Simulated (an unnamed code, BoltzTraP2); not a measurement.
**MgO2: deformation potentials from strained cells**

Aim: how do the band edges of MgO2 move and split under small strains? The cell was relaxed beforehand at this level; its volume lies 3.6 % under that of the starting entry.

Calculated with the unnamed code; DFT PBEsol, scalar-relativistic, plane waves, PAW.

### 1. The structure

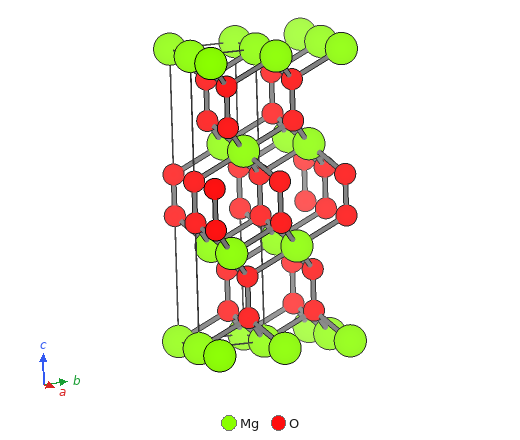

The cell as given, slightly off an axis (magnesium green, oxygen red). 2×2×1 cells are drawn. This picture shows the conventional cell, with its axes. Bonds to atoms that aren't drawn are left out. Some periodic images of atoms are drawn too.

### 2. Tight relaxation

The runs that follow take small differences, which need a base closer to rest than an ordinary relaxation gives.

File input.yaml:

```yaml
crystal:
  lattice:
    - [1.5838234684, 0.9144209058, 3.4573706119]
    - [-1.5838234684, 0.9144209058, 3.4573706119]
    - [0.0, -1.8288418116, 3.4573706119]
  atoms:
    - { symbol: Mg, position: [1.0, 0.0, 0.0] }
    - { symbol: O, position: [0.4291433724, 0.4291433724, 0.4291433724] }
    - { symbol: O, position: [0.5708566276, 0.5708566276, 0.5708566276] }
kpoints:
  mp_grid: { grid: [12, 12, 12] }
hamiltonian:
  xc: pbesol
scf:
  occupations: { method: fixed }
output:
  forces: true
  stress: true
  eigenvalues: true
relax:
  adjacent_minimum: "off"
  f_tol: 0.001
  max_steps: 60
  cell: { stress_tol: 0.01 }
```

Run with:

```bash
$ dft run input.yaml --threads 2 --pin off --max-ram 5120MiB --backend cpu --events-out ev --progress --plain --runs-dir out
```

Numbers of over 12 decimals in the logs are rounded to 6 here.

What it wrote:

```text
Engine: dft, aarch64-unknown-linux-gnu
Pseudopotentials: kind: paw
Pseudopotential: Mg, paw, valence charge 10, recommended cutoff 420 eV (normal), Mg.paw
Pseudopotential: O, paw, valence charge 6, recommended cutoff 420 eV (normal), O.paw
Functional definition: PBEsol
  exchange = pbesol_x
  correlation = pbesol_c
Crystal: 3 atoms, lattice volume = 30.043 Å³
[...]
F+E_penalty+E_count = -3033.66035178 eV   max|allowed force component| = 1.372e-4 eV/Å   (the final SCF, on the basis selected at the relaxed cell)
  cell:  # Å, volume = 30.0420 Å³
    - [1.583805, 0.914410, 3.457283]
    - [-1.583805, 0.914410, 3.457283]
    - [0, -1.828820, 3.457283]
  atoms:
    - { symbol: Mg, position: [1.0, 0.0, 5.551115123125783e-17] }
    - { symbol: O, position: [0.429142, 0.429142, 0.429142] }
    - { symbol: O, position: [0.570858, 0.570858, 0.570858] }
[key lines of the parts left out:]
SCF converged after 4 iterations
Free energy (F): -3033.660352 eV
Fermi energy:    6.801113 eV
P = ⅓ Tr σ = -0.0084 GPa (-0.084 kbar)
```

The job ended after 8.3 s (2 threads of Arm Neoverse V1, shared host; peak memory 0.36 GiB).

Little changed from the start: no atom moved by 0.005 Å and no cell edge by 0.1 %.

Numbers from this step:

```
free energy                         : -3033.6604 eV
pressure                            : -0.008359 GPa
energy per atom                     : -1011.2201 eV
volume per atom                     : 10.01 Å³
VBM k                               : -0.5, -0.5, -0.5
CBM k                               : -0.5, -0.5, -0.5
gap on the ground-state mesh        : 2.477 eV
direct gap on the ground-state mesh : 2.477 eV
```

### 3. Curvature at the band edges

Central differences along 13 directions give the curvature at each extremum. Two step lengths are used, which the caption names.

File input.yaml:

```yaml
crystal:
  lattice:
    - [1.5838047804, 0.9144101163, 3.45728309]
    - [-1.5838047804, 0.9144101163, 3.45728309]
    - [0.0, -1.8288202326, 3.45728309]
  atoms:
    - { symbol: Mg, position: [1.0, 0.0, 0.0] }
    - { symbol: O, position: [0.4291422587, 0.4291422587, 0.4291422587] }
    - { symbol: O, position: [0.5708577413, 0.5708577413, 0.5708577413] }
kpoints:
  mp_grid: { grid: [12, 12, 12] }
hamiltonian:
  xc: pbesol
scf:
  occupations: { method: gaussian, width: 0.01 }
  n_extra_bands: 9
output:
  eigenvalues: true
  eigenstates:
    kpoints:
      - [0.499995216, 0.499995216, 0.499995216]
      - [0.502011779, 0.497978653, 0.499995216]
      - [0.501159479, 0.501159479, 0.49766669]
      - [0.504397166, 0.504397166, 0.504397166]
      - [0.5022444, 0.499392549, 0.4983487]
      - [0.500597883, 0.497746033, 0.501641733]
      - [0.50453379, 0.501681939, 0.503107865]
      - [0.498308493, 0.495456643, 0.496882568]
      [... 98 more points cut here ...]
checkpoint:
  read: start.run
  write: ck
  compress: false
  write_wavefunctions: false
  write_every: 100000
```

What it wrote:

```text
Warning: checkpoint.read: basis.xc_grid differs: saved 2, current 1 (points along each axis for each point of the dense box; where the key is left out runs that use forces, runs that use the stress, dielectric runs by a finite field, finite-displacement phonons, runs of phonons.displacement_patterns under a GGA or a meta-GGA, phonons by method: dfpt, dielectric runs by the response, runs on support functions, runs on [...]
[...]
--- Band table (eV; the first three rows and the last of 189) ---
  k-point 0: bands = [... 7 lower, 3.2839, 3.2839, 5.9503, 5.9503, 11.3997, 11.8607, 19.0532, 20.7757, ... 5 higher]
  k-point 1: bands = [... 7 lower, 3.0775, 3.2587, 5.8952, 5.9183, 11.5708, 11.9667, 19.0675, 20.8677, ... 5 higher]
  k-point 2: bands = [... 7 lower, 2.5488, 3.1892, 5.7706, 5.8316, 11.6744, 12.5606, 19.0923, 19.7120, ... 5 higher]
  k-point 188: bands = [... 7 lower, 2.7477, 2.7477, 6.8011, 6.8011, 9.2780, 11.6673, 16.4241, 21.0987, ... 5 higher]
[key lines of the parts left out:]
SCF converged after 2 iterations
Free energy (F): -3033.660369 eV
Fermi energy:    8.039584 eV
```

The job ended after 3.5 s (2 threads; peak memory 0.35 GiB; 6.7 s of CPU time).

Numbers from this step:

* gap: 2.477 eV
* least direct gap at the extrema: 2.477 eV

Principal masses from central differences at 0.008 and 0.03 1/Å; none where several bands meet, where no mass tensor could be fitted or where the gap at the point is too small for a parabola. Band extrema:

```tsv
band	point	k1	k2	k3	valleys in the zone	degeneracy	E - E_VBM (eV)	direct gap there (eV)	m1 (m_e)	m2 (m_e)	m3 (m_e)	DOS mass of one valley (m_e)	conductivity mass (m_e)	non-parabolicity (1/eV)
conduction	T	0.5	0.5	0.5	1	1	2.477	2.477	0.738	0.958	0.959	0.878	0.872	-
valence	(0.49,0.5,0.5)	0.4875	0.4982	0.4982	6	1	-1.00e-4	2.48	-	-	-	-	-	-
```

The refined gap is 2.477 eV, within a few meV of the value on the ground-state mesh.

### 4. Strained cell: uniform, +0.5 %

Uniform scaling of the cell gives the volume potentials and the stiffness against it.

The cell differs from the one that the last finished run ended in (a 3.911 → 3.931 Å, b 3.911 → 3.931 Å, c 3.911 → 3.931 Å).

File input.yaml:

```yaml
crystal:
  lattice:
    - [1.5917238043, 0.9189821669, 3.4745695055]
    - [-1.5917238043, 0.9189821669, 3.4745695055]
    - [0.0, -1.8379643338, 3.4745695055]
  atoms:
    - { symbol: Mg, position: [1.0, 0.0, 0.0] }
    - { symbol: O, position: [0.4291422587, 0.4291422587, 0.4291422587] }
    - { symbol: O, position: [0.5708577413, 0.5708577413, 0.5708577413] }
kpoints:
  mp_grid: { grid: [9, 9, 9] }
hamiltonian:
  xc: pbesol
scf:
  occupations: { method: gaussian, width: 0.01 }
  n_extra_bands: 6
output:
  forces: true
  stress: true
  eigenvalues: true
  eigenstates:
    kpoints:
      - [0.5, 0.5, 0.5]
      - [-0.487487289, -0.498201908, -0.498201908]
      - [-0.498201908, -0.487487289, -0.498201908]
      - [-0.498201908, -0.498201908, -0.487487289]
  write_potential: true
  volumetric_format: npy
relax:
  adjacent_minimum: "off"
  f_tol: 0.002
  max_steps: 30
```

What it wrote:

```text
[...]
k-point 84: bands = [... 7 lower, 2.4030, 2.5794, 6.2776, 6.5620, 9.2600, 11.9556, 16.3082, 19.6527, ... 2 higher]
--- Relaxed structure (4 steps of the walk, 4 accepted, 0 SCFs on fresh bases) ---
  F+E_penalty+E_count = -3033.65746248 eV   max|allowed force component| = 5.173e-4 eV/Å
  atoms:
    - { symbol: Mg, position: [1.0, 5.551115123125783e-17, 0.0] }
    - { symbol: O, position: [0.429287, 0.429287, 0.429287] }
    - { symbol: O, position: [0.570713, 0.570713, 0.570713] }
[key lines of the parts left out:]
SCF converged after 2 iterations
Free energy (F): -3033.657462 eV
Fermi energy:    7.841598 eV
P = ⅓ Tr σ = -1.9611 GPa (-19.611 kbar)
```

The job ended after 5.2 s (2 threads; peak memory 0.32 GiB; 10 s of CPU time).

No atom moved by 0.005 Å in the relaxation.

From the run's Fermi level; bands 1 to 11 are filled. Levels at the listed points:

```tsv
k1	k2	k3	band 9 (eV)	band 10 (eV)	band 11 (eV)	band 12 (eV)	band 13 (eV)	band 14 (eV)
0.5	0.5	0.5	-5.224	-1.221	-1.221	1.186	3.628	8.25
-0.4875	-0.4982	-0.4982	-5.224	-1.225	-1.221	1.189	3.633	8.252
-0.4982	-0.4875	-0.4982	-5.224	-1.225	-1.221	1.189	3.633	8.252
-0.4982	-0.4982	-0.4875	-5.224	-1.225	-1.221	1.189	3.633	8.252
```

The pressure is -1.96 GPa.

### 5. Strained cell: uniform, -0.5 %

The opposite sign, so that central differences cancel the even orders.

The cell differs from the one that the last finished run ended in (a 3.931 → 3.892 Å, b 3.931 → 3.892 Å, c 3.931 → 3.892 Å).

Changes to input.yaml since step 4:

```diff
@@ -2,5 +2,5 @@
   lattice:
-    - [1.5917238043, 0.9189821669, 3.4745695055]
-    - [-1.5917238043, 0.9189821669, 3.4745695055]
-    - [0.0, -1.8379643338, 3.4745695055]
+    - [1.5758857565, 0.9098380657, 3.4399966746]
+    - [-1.5758857565, 0.9098380657, 3.4399966746]
+    - [0.0, -1.8196761315, 3.4399966746]
   atoms:
```

What it wrote:

```text
[...]
Crystal: 3 atoms, lattice volume = 29.594 Å³
Basis set: ecut = 420 eV, 587 PW (Γ), exchange–correlation on 54×54×54 points (8 copies of the dense FFT grid, shifted against one another)
Bands: 17, of which v1, the nominal top of the filled ones, is band 11 counted from 1 (10 counted from 0)
Symmetry: 12 space group operations
[...]
k-point 84: bands = [... 7 lower, 2.6612, 2.8363, 6.6383, 6.9214, 9.7558, 12.3670, 16.9917, 20.2016, ... 2 higher]
--- Relaxed structure (4 steps of the walk, 4 accepted, 0 SCFs on fresh bases) ---
  F+E_penalty+E_count = -3033.65740485 eV   max|allowed force component| = 8.144e-5 eV/Å
  atoms:
    - { symbol: Mg, position: [1.000000, 0.0, -5.551115123125783e-17] }
    - { symbol: O, position: [0.429001, 0.429001, 0.429001] }
    - { symbol: O, position: [0.570999, 0.570999, 0.570999] }
[key lines of the parts left out:]
SCF converged after 2 iterations
Free energy (F): -3033.657405 eV
Fermi energy:    8.272916 eV
P = ⅓ Tr σ = 2.0824 GPa (20.824 kbar)
```

Elapsed: 5.1 s, on 2 threads; peak memory 0.32 GiB; 9.6 s of CPU time.

Hardly anything moved in the relaxation; the energy changed by under 0.2 meV an atom.

From the run's Fermi level; bands 1 to 11 are filled. Levels at the listed points:

```tsv
k1	k2	k3	band 9 (eV)	band 10 (eV)	band 11 (eV)	band 12 (eV)	band 13 (eV)	band 14 (eV)
0.5	0.5	0.5	-5.396	-1.289	-1.289	1.262	3.596	8.492
-0.4875	-0.4982	-0.4982	-5.396	-1.293	-1.289	1.264	3.601	8.493
-0.4982	-0.4875	-0.4982	-5.396	-1.293	-1.289	1.264	3.601	8.493
-0.4982	-0.4982	-0.4875	-5.396	-1.293	-1.289	1.264	3.601	8.493
```

The pressure is 2.08 GPa.

### 6. Strained cell: along x, +0.5 %

A stretch along x gives the potentials and stresses for that axis.

Changes to input.yaml since step 5:

```diff
@@ -2,5 +2,5 @@
   lattice:
-    - [1.5758857565, 0.9098380657, 3.4399966746]
-    - [-1.5758857565, 0.9098380657, 3.4399966746]
-    - [0.0, -1.8196761315, 3.4399966746]
+    - [1.5917238043, 0.9144101163, 3.45728309]
+    - [-1.5917238043, 0.9144101163, 3.45728309]
+    - [0.0, -1.8288202326, 3.45728309]
   atoms:
```

What it wrote:

```text
[...]
Crystal: 3 atoms, lattice volume = 30.192 Å³
Basis set: ecut = 420 eV, 599 PW (Γ), exchange–correlation on 54×54×54 points (8 copies of the dense FFT grid, shifted against one another)
Bands: 17, of which v1, the nominal top of the filled ones, is band 11 counted from 1 (10 counted from 0)
Symmetry: 4 space group operations
[...]
k-point 204: bands = [... 7 lower, 2.4814, 2.6618, 6.3944, 6.6895, 9.4430, 12.0742, 16.5454, 19.8113, ... 2 higher]
--- Relaxed structure (4 steps of the walk, 4 accepted, 0 SCFs on fresh bases) ---
  F+E_penalty+E_count = -3033.65992709 eV   max|allowed force component| = 1.503e-3 eV/Å
  atoms:
    - { symbol: Mg, position: [1.0, -5.551115123125783e-17, 0.0] }
    - { symbol: O, position: [0.429744, 0.429744, 0.427749] }
    - { symbol: O, position: [0.570256, 0.570256, 0.572251] }
[key lines of the parts left out:]
SCF converged after 2 iterations
Free energy (F): -3033.659927 eV
Fermi energy:    8.000191 eV
P = ⅓ Tr σ = -0.5901 GPa (-5.901 kbar)
```

Wall time 12 s (2 threads); peak memory 0.37 GiB.

Hardly anything moved in the relaxation; the energy changed by under 0.2 meV an atom.

From the run's Fermi level; bands 1 to 11 are filled. Levels at the listed points:

```tsv
k1	k2	k3	band 9 (eV)	band 10 (eV)	band 11 (eV)	band 12 (eV)	band 13 (eV)	band 14 (eV)
0.5	0.5	0.5	-5.295	-1.271	-1.243	1.216	3.586	8.325
-0.4875	-0.4982	-0.4982	-5.296	-1.275	-1.244	1.219	3.591	8.327
-0.4982	-0.4875	-0.4982	-5.296	-1.275	-1.244	1.219	3.591	8.327
-0.4982	-0.4982	-0.4875	-5.297	-1.272	-1.248	1.219	3.591	8.327
```

### 7. Strained cell: along x, -0.5 %

The opposite sign, so that central differences cancel the even orders.

Changes to input.yaml since step 6:

```diff
@@ -2,4 +2,4 @@
   lattice:
-    - [1.5917238043, 0.9144101163, 3.45728309]
-    - [-1.5917238043, 0.9144101163, 3.45728309]
+    - [1.5758857565, 0.9144101163, 3.45728309]
+    - [-1.5758857565, 0.9144101163, 3.45728309]
     - [0.0, -1.8288202326, 3.45728309]
```

What it wrote:

```text
[...]
Crystal: 3 atoms, lattice volume = 29.892 Å³
Basis set: ecut = 420 eV, 591 PW (Γ), exchange–correlation on 54×54×54 points (8 copies of the dense FFT grid, shifted against one another)
Bands: 17, of which v1, the nominal top of the filled ones, is band 11 counted from 1 (10 counted from 0)
Symmetry: 4 space group operations
[...]
k-point 204: bands = [... 7 lower, 2.5806, 2.7518, 6.5172, 6.7899, 9.5676, 12.2459, 16.7469, 20.0401, ... 2 higher]
--- Relaxed structure (4 steps of the walk, 4 accepted, 0 SCFs on fresh bases) ---
  F+E_penalty+E_count = -3033.65993469 eV   max|allowed force component| = 1.241e-3 eV/Å
  atoms:
    - { symbol: Mg, position: [1.0, 0.0, -5.551115123125783e-17] }
    - { symbol: O, position: [0.428539, 0.428539, 0.430540] }
    - { symbol: O, position: [0.571461, 0.571461, 0.569460] }
[key lines of the parts left out:]
SCF converged after 2 iterations
Free energy (F): -3033.659935 eV
Fermi energy:    8.121859 eV
P = ⅓ Tr σ = 0.5868 GPa (5.868 kbar)
```

Elapsed: 12 s, on 2 threads; peak memory 0.37 GiB; 23 s of CPU time.

Hardly anything moved in the relaxation; the energy changed by under 0.2 meV an atom.

From the run's Fermi level; bands 1 to 11 are filled. Levels at the listed points:

```tsv
k1	k2	k3	band 9 (eV)	band 10 (eV)	band 11 (eV)	band 12 (eV)	band 13 (eV)	band 14 (eV)
0.5	0.5	0.5	-5.316	-1.277	-1.249	1.218	3.628	8.4
-0.4875	-0.4982	-0.4982	-5.318	-1.278	-1.252	1.221	3.633	8.402
-0.4982	-0.4875	-0.4982	-5.318	-1.278	-1.252	1.221	3.633	8.402
-0.4982	-0.4982	-0.4875	-5.317	-1.281	-1.249	1.221	3.633	8.402
```

(Continued in part 2 of 2.)

[Launcher and loader lines and one remark on files are left out of these logs.]

[Logs are printed without paths, hosts, clocks, repeated set-up lines and the standing remarks that a program may print on its own settings, such as how far it seeks lower states.]

[Hosts, paths, dates, database ids (printed as entryN), source tags and the programs' standing remarks are cut or masked in the printed files.]
